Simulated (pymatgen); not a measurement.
# Diffraction lines of CeMn₂Si₂

CeMn₂Si₂ in the tetragonal space group I4/mmm; a = 4.112 Å and c = 10.525 Å (computed by DFT). This is a computed pattern, not a measured one: kinematic neutron intensities for neutrons of 1.494 Å from 0° to 95°, with B factors of 0.4 to 0.6 Å², nuclear scattering alone. Lines under 0.5 % of the strongest are left out.

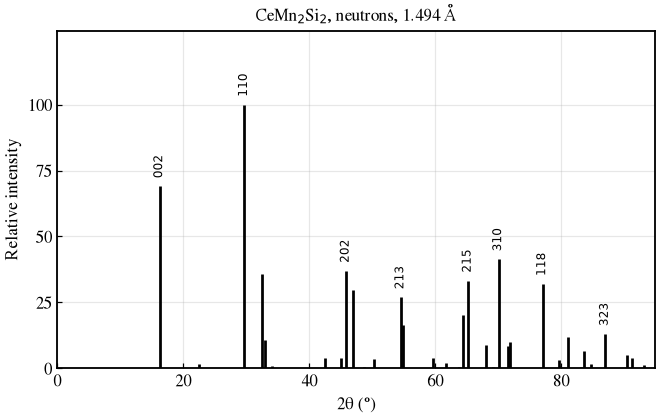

The highest line, (110), stands at 2θ = 29.77° (d = 2.908 Å). The next strongest, (002) at 16.32°, reaches 69 % of it. The lines (002), (004), (006) and (0 0 10) are orders of reflection by the same planes, stacked along the long c axis. No line with an odd h + k + l appears, since the cell is body-centred.

The nine strongest lines:

| 2θ (°) | d (Å) | hkl | planes | relative intensity |
| --- | --- | --- | --- | --- |
| 16.32 | 5.262 | 002 | 2 | 69 |
| 29.77 | 2.908 | 110 | 4 | 100 |
| 32.51 | 2.669 | 103 | 8 | 36 |
| 45.91 | 1.915 | 202 | 8 | 37 |
| 46.99 | 1.874 | 105 | 8 | 30 |
| 54.59 | 1.629 | 213 | 16 | 27 |
| 65.28 | 1.385 | 215 | 16 | 33 |
| 70.12 | 1.300 | 310 | 8 | 41 |
| 77.10 | 1.199 | 118 | 8 | 32 |

The run (pymatgen, neutron powder pattern, CeMn2Si2) took 3.4 s on 1 thread of Intel Xeon Platinum 8488C (Sapphire Rapids), shared host.
